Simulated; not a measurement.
# Hf on the Ca site in CaF₂: how the atoms around it move

Hf on the Ca site in CaF₂, a crystal with space group Fm3̄m: neutral, in a supercell of 81 atoms. The atoms were relaxed with PBEsol.

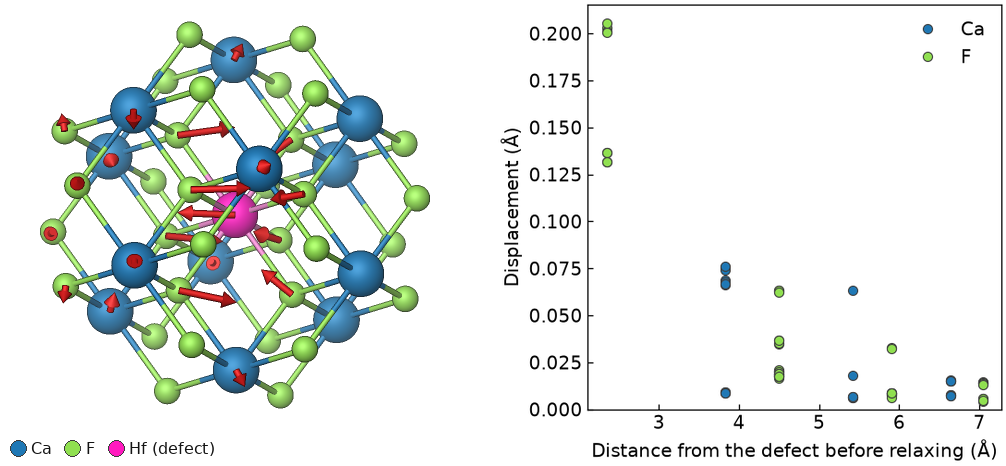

Left: the surroundings of the defect before relaxing, with arrows 7 times as long as the displacements. Right: how far each other atom moves.

The nearest neighbours of the Hf atom are eight F. Their distance from it shrinks from 2.35 to 2.26 Å on average. They don't all do so alike: afterwards they lie between 2.17 and 2.34 Å away. Hf itself leaves the site's centre by 0.20 Å. The largest displacement of another atom is 0.21 Å; beyond 5.7 Å, half the shortest distance between a defect and its periodic image, no atom moves by more than 0.04 Å.

The run (relaxation of atoms, PBEsol, Ca26HfF54, 81 atoms, k-mesh 1×1×1, cutoff 420 eV) took 12 min on 4 threads of Arm Neoverse V1, shared host.
